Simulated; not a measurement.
# Ga2AsP: a frozen normal mode, part 2 of 2

Aim: for Ga2AsP, trace the energy along mode 8.

DFT PBEsol, scalar-relativistic, plane waves, PAW.

### Step 8. x = 0.175 Å

File input.yaml:

```yaml
crystal:
  lattice:
    - [1.965109438, 1.134556463, 6.4172648725]
    - [-1.965109438, 1.134556463, 6.4172648725]
    - [0.0, -2.2691129261, 6.4172648725]
  atoms:
    - { symbol: Ga, position: [0.9967369224, 0.9983744776, 0.9975557] }
    - { symbol: Ga, position: [0.5470178222, 0.4579642578, 0.50249104] }
    - { symbol: P, position: [0.629547422, 0.620492138, 0.62501978] }
    - { symbol: As, position: [0.0823864405, 0.1674804995, 0.12493347] }
basis:
  ecutwfc: 420
kpoints:
  mp_grid: { grid: [12, 12, 12] }
hamiltonian:
  xc: pbesol
scf:
  occupations: { method: gaussian, width: 0.05 }
output:
  forces: true
  stress: true
  eigenvalues: true
```

The run is started by

```
dft run input.yaml --threads 2 --pin off --max-ram 5120MiB --backend cpu --events-out ev --progress --plain --runs-dir out
```

The log of the run, cut to the lines that bear on the results:

```text
Warning: RAYON_NUM_THREADS=2 ignored (pool sized by the plan → 2); use --threads N
[...]
Pseudopotentials: kind: paw
Pseudopotential: Ga, paw, valence charge 13, recommended cutoff 420 eV (normal), Ga.paw
Pseudopotential: P, paw, valence charge 5, recommended cutoff 420 eV (normal), P.paw
Pseudopotential: As, paw, valence charge 15, recommended cutoff 420 eV (normal), As.paw
Functional definition: PBEsol
[...]
Crystal: 4 atoms, lattice volume = 85.845 Å³
Basis set: ecut = 420 eV, 1701 PW (Γ), FFT grids on a1−a3, a2−a3, a3, exchange–correlation on 54×54×96 points (8 copies of the dense FFT grid, shifted against one another)
Bands: 28, of which v1, the nominal top of the filled ones, is band 23 counted from 1 (22 counted from 0)
Symmetry: 1 space group operations
Space group: P1 (ITA 1), of the structure as read, at distance tolerance 4.4e-5 Å
k-points: 868 of 1728 (time reversal used)
[...]
SCF iter   1: F=—  HF=-13040.306644 eV  |F-HF|=—  |Δ(HF+E_count)|=         —  Δρ=4.17e-3  dr2=2.45e-2  ethr=1.77e-3  ⟨swp⟩=6.4  Hψ=114797  notcnv=0
[...]
SCF iter   7: F=-13040.299051 eV  HF=-13040.299051 eV  |F-HF|=5.97e-8  |Δ(HF+E_count)|=   5.33e-7  Δρ=8.04e-6  dr2=5.61e-8  ethr=2.17e-10  ⟨swp⟩=10.1  Hψ=136144  notcnv=0
[...]
SCF converged after 7 iterations
Free energy (F): -13040.299051 eV
[...]
E sigma→0 (E₀):  -13040.299051 eV
Entropy (-TS):   -0.000000 eV (-0.000 meV/atom)
Fermi energy:    8.314561 eV
[...]
--- Forces (eV/Å), atoms counted from 1 ---
  atom   1  Ga     0.06735927    -0.03176900     0.03733727
  atom   2  Ga    -3.42284141    -1.34615938     0.96657258
  atom   3  P     -0.14236044     0.01114401    -0.04401199
  atom   4  As     3.49785141     1.36678995    -0.95989183
[...]
--- Stress (GPa, compression-positive) ---
        3.232213       4.657901      -3.448667
        4.657901       1.277578      -2.120618
       -3.448667      -2.120618       0.685624
  P = ⅓ Tr σ = 1.7318 GPa (17.318 kbar)
--- Band table (eV; the first three rows and the last of 868) ---
[... band rows left out ...]
[...]
```

Run time: 43 s. Hardware: 2 threads of Intel Xeon 6975P-C (Granite Rapids), shared host; peak memory 1.7 GiB.

### Step 9. At x = 0.125 Å

File input.yaml:

```yaml
crystal:
  lattice:
    - [1.965109438, 1.134556463, 6.4172648725]
    - [-1.965109438, 1.134556463, 6.4172648725]
    - [0.0, -2.2691129261, 6.4172648725]
  atoms:
    - { symbol: Ga, position: [0.9969708589, 0.9981405411, 0.9975557] }
    - { symbol: Ga, position: [0.5342958844, 0.4706861956, 0.50249104] }
    - { symbol: P, position: [0.62825381, 0.62178575, 0.62501978] }
    - { symbol: As, position: [0.0945427346, 0.1553242054, 0.12493347] }
basis:
  ecutwfc: 420
kpoints:
  mp_grid: { grid: [12, 12, 12] }
hamiltonian:
  xc: pbesol
scf:
  occupations: { method: gaussian, width: 0.05 }
output:
  forces: true
  stress: true
  eigenvalues: true
```

The run is started by

```
dft run input.yaml --threads 2 --pin off --max-ram 5120MiB --backend cpu --events-out ev --progress --plain --runs-dir out
```

The log of the run, cut to the lines that bear on the results:

```text
[...]
SCF converged after 7 iterations
Free energy (F): -13040.586233 eV
[...]
E sigma→0 (E₀):  -13040.586233 eV
Fermi energy:    8.297151 eV
[...]
--- Forces (eV/Å), atoms counted from 1 ---
  atom   1  Ga     0.04548322    -0.01661947     0.01484273
  atom   2  Ga    -2.38441982    -0.67134550     0.48583052
  atom   3  P     -0.10315383     0.00621239    -0.01293017
  atom   4  As     2.44208931     0.68175426    -0.48773303
[...]
--- Stress (GPa, compression-positive) ---
        1.458447       3.143337      -2.305424
        3.143337       0.388083      -1.059505
       -2.305424      -1.059505       0.157944
  P = ⅓ Tr σ = 0.6682 GPa (6.682 kbar)
--- Band table (eV; the first three rows and the last of 868) ---
  k-point 0: bands = ["-27.4678", "-27.4550", "-27.4328", "-27.4203", "-27.4189", "-7.3155", "-7.2385", "-7.2293", "-7.2171", "-7.1808", "-7.1602", "-7.1510", "-7.1375", "-7.0807", "-7.0784", "-5.1121", "-3.1866", "0.8367", "6.0991", "6.3863", "7.1572", "7.5510", "8.0765", "8.5190", [...]
[...]
```

It took 45 s on 2 threads of Intel Xeon 6975P-C (Granite Rapids), shared host; peak memory 1.7 GiB.

### Step 10. Point x = 0.075 Å

File input.yaml:

```yaml
crystal:
  lattice:
    - [1.965109438, 1.134556463, 6.4172648725]
    - [-1.965109438, 1.134556463, 6.4172648725]
    - [0.0, -2.2691129261, 6.4172648725]
  atoms:
    - { symbol: Ga, position: [0.9972047953, 0.9979066047, 0.9975557] }
    - { symbol: Ga, position: [0.5215739467, 0.4834081333, 0.50249104] }
    - { symbol: P, position: [0.626960198, 0.623079362, 0.62501978] }
    - { symbol: As, position: [0.1066990288, 0.1431679112, 0.12493347] }
basis:
  ecutwfc: 420
kpoints:
  mp_grid: { grid: [12, 12, 12] }
hamiltonian:
  xc: pbesol
scf:
  occupations: { method: gaussian, width: 0.05 }
output:
  forces: true
  stress: true
  eigenvalues: true
```

The run is started by

```
dft run input.yaml --threads 2 --pin off --max-ram 5120MiB --backend cpu --events-out ev --progress --plain --runs-dir out
```

The log of the run, cut to the lines that bear on the results:

```text
Warning: RAYON_NUM_THREADS=2 ignored (pool sized by the plan → 2); use --threads N
[...]
[... 5 set-up lines as earlier in the session ...]
[...]
Crystal: 4 atoms, lattice volume = 85.845 Å³
Basis set: ecut = 420 eV, 1701 PW (Γ), FFT grids on a1−a3, a2−a3, a3, exchange–correlation on 54×54×96 points (8 copies of the dense FFT grid, shifted against one another)
Bands: 28, of which v1, the nominal top of the filled ones, is band 23 counted from 1 (22 counted from 0)
[... 2 set-up lines as earlier in the session ...]
k-points: 868 of 1728 (time reversal used)
[...]
SCF iter   1: F=—  HF=-13040.783545 eV  |F-HF|=—  |Δ(HF+E_count)|=         —  Δρ=4.06e-3  dr2=2.49e-2  ethr=1.77e-3  ⟨swp⟩=6.5  Hψ=106869  notcnv=0
[...]
SCF iter   8: F=-13040.773881 eV  HF=-13040.773881 eV  |F-HF|=6.84e-9  |Δ(HF+E_count)|=   1.66e-8  Δρ=2.48e-6  dr2=3.11e-9  ethr=1.19e-10  ⟨swp⟩=4.8  Hψ=88404  notcnv=0
[...]
SCF converged after 8 iterations
Free energy (F): -13040.773881 eV
[...]
E sigma→0 (E₀):  -13040.773881 eV
Fermi energy:    8.212800 eV
[...]
--- Forces (eV/Å), atoms counted from 1 ---
  atom   1  Ga     0.02616475    -0.00607815    -0.00135299
  atom   2  Ga    -1.40640774    -0.23796953     0.18030284
  atom   3  P     -0.06248444     0.00237023     0.00900705
  atom   4  As     1.44273012     0.24167765    -0.18795813
[...]
--- Stress (GPa, compression-positive) ---
        0.253735       1.812786      -1.319868
        1.812786      -0.148439      -0.376088
       -1.319868      -0.376088      -0.169232
  P = ⅓ Tr σ = -0.0213 GPa (-0.213 kbar)
--- Band table (eV; the first three rows and the last of 868) ---
[... band rows left out ...]
[...]
```

Run time: 48 s. Hardware: 2 threads of Intel Xeon 6975P-C (Granite Rapids), shared host; peak memory 1.7 GiB.

### Step 11. At x = 0.025 Å

File input.yaml:

```yaml
crystal:
  lattice:
    - [1.965109438, 1.134556463, 6.4172648725]
    - [-1.965109438, 1.134556463, 6.4172648725]
    - [0.0, -2.2691129261, 6.4172648725]
  atoms:
    - { symbol: Ga, position: [0.9974387318, 0.9976726682, 0.9975557] }
    - { symbol: Ga, position: [0.5088520089, 0.4961300711, 0.50249104] }
    - { symbol: P, position: [0.625666586, 0.624372974, 0.62501978] }
    - { symbol: As, position: [0.1188553229, 0.1310116171, 0.12493347] }
basis:
  ecutwfc: 420
kpoints:
  mp_grid: { grid: [12, 12, 12] }
hamiltonian:
  xc: pbesol
scf:
  occupations: { method: gaussian, width: 0.05 }
output:
  forces: true
  stress: true
  eigenvalues: true
```

The run is started by

```
dft run input.yaml --threads 2 --pin off --max-ram 5120MiB --backend cpu --events-out ev --progress --plain --runs-dir out
```

The log of the run, cut to the lines that bear on the results:

```text
[...]
SCF converged after 8 iterations
Free energy (F): -13040.866558 eV
[...]
E sigma→0 (E₀):  -13040.866558 eV
Fermi energy:    8.114782 eV
[...]
--- Forces (eV/Å), atoms counted from 1 ---
  atom   1  Ga     0.00852599    -0.00068045    -0.00971029
  atom   2  Ga    -0.46473018    -0.02623515     0.03192568
  atom   3  P     -0.02092563     0.00027085     0.02033482
  atom   4  As     0.47713066     0.02664478    -0.04255151
[...]
--- Stress (GPa, compression-positive) ---
       -0.354733       0.592038      -0.429345
        0.592038      -0.400339      -0.041492
       -0.429345      -0.041492      -0.325723
  P = ⅓ Tr σ = -0.3603 GPa (-3.603 kbar)
--- Band table (eV; the first three rows and the last of 868) ---
  k-point 0: bands = ["-27.4477", "-27.4453", "-27.4389", "-27.4323", "-27.4315", "-7.2727", "-7.2106", "-7.2096", "-7.1396", "-7.1374", "-7.1172", "-7.0721", "-7.0636", "-6.9932", "-6.9929", "-5.1063", "-3.1624", "0.8476", "6.2753", "6.3317", "7.4723", "7.5401", "7.6992", "8.5303", [...]
[...]
```

It took 48 s on 2 threads of Intel Xeon 6975P-C (Granite Rapids), shared host; peak memory 1.7 GiB.

### Step 12. Results of the scan

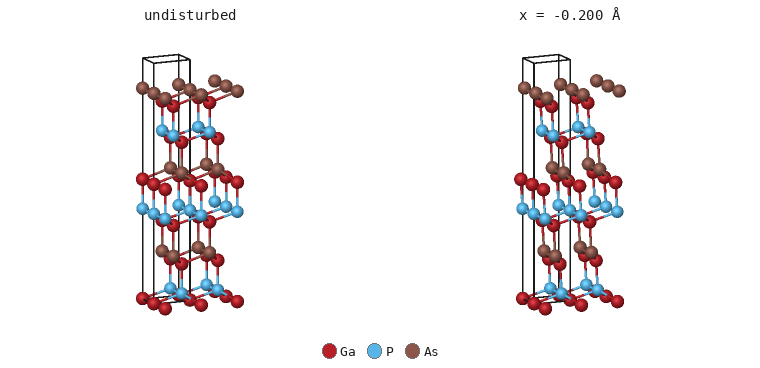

The undisturbed cell and the costliest point of the scan, at one scale, with neighbouring cells.

All points in order; energies are free energies above the reference cell:

| x (Å) | ΔE (meV/cell) | force along the mode (eV/Å) | pressure (GPa) | gap on the mesh (eV) |
| --- | --- | --- | --- | --- |
| -0.200 | 762.0 | 7.865 | 2.4 | 0.16 |
| -0.100 | 185.9 | 3.749 | 0.3 | 0.53 |
| 0.000 | 0.0 | 0.000 | -0.4 | 0.93 |
| 0.025 | 11.5 | -0.923 | -0.4 | 0.83 |
| 0.050 | 46.2 | -1.852 | -0.2 | 0.73 |
| 0.075 | 104.2 | -2.792 | 0.0 | 0.63 |
| 0.125 | 291.9 | -4.729 | 0.7 | 0.44 |
| 0.150 | 422.6 | -5.738 | 1.2 | 0.33 |
| 0.175 | 579.0 | -6.781 | 1.7 | 0.24 |

Not run, since symmetry makes them alike: 0.200 repeats -0.200, -0.150 repeats 0.150, 0.100 repeats -0.100, -0.050 repeats 0.050. Energy, pressure and gap are the same there.

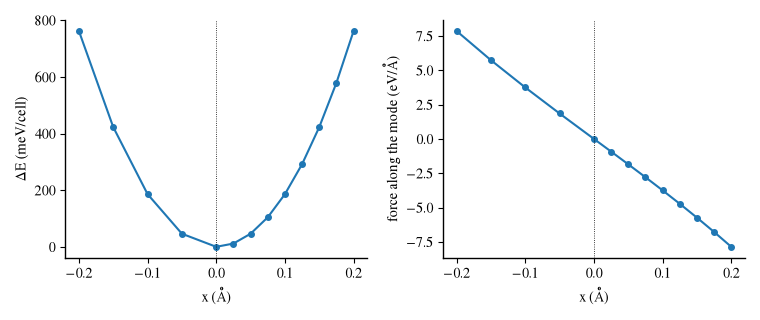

ΔE and force along the mode along the scan; points alike by symmetry are filled in.

### Step 13. Results

This closing draws on all 2 parts.

| quantity | value |
| --- | --- |
| harmonic wavenumber of the mode | 269 cm⁻¹ |
| the same from the force at an amplitude of 0.025 Å | 269 cm⁻¹ |

What this shows: The force at the smallest amplitude gives 269 cm⁻¹ against 269 cm⁻¹ from the phonon run, so the curve is close to a parabola there. The undisturbed cell stays the lowest of the sampled points. The gap on the mesh stays between 0.16 and 0.93 eV.
